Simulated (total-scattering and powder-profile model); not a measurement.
# K₂SbF₅: how vibrations blur the distances

K₂SbF₅ (space group Cmcm, No. 63); a = 6.264 Å, b = 13.697 Å and c = 6.510 Å. G(r) was computed for X-rays from the same positions with three strengths of thermal motion, and cut at Q = 24 Å⁻¹.

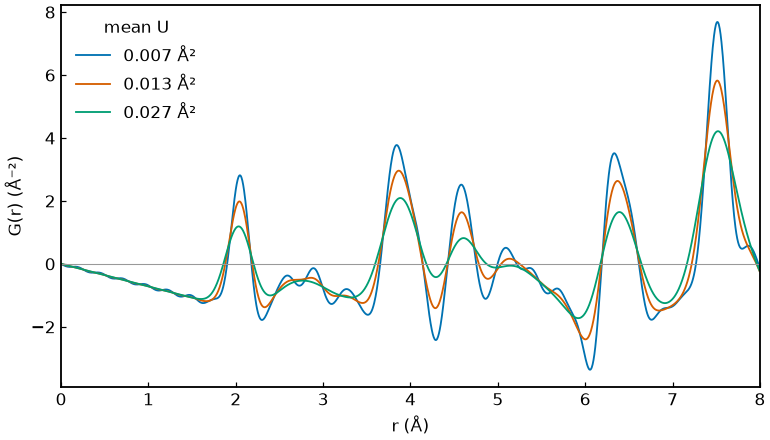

The highest peak shown, at 7.51 Å, sinks from 7.7 to 4.2 Å⁻² as the mean square displacement of the atoms (along one direction) goes from 0.007 to 0.027 Å². A pair's distance spreads by the displacements of both atoms, so its peak has the variance Uᵢ + Uⱼ; the number of pairs, and with it the area, stays. The model lets near neighbours move partly together, which keeps the first peaks sharper than the far ones.
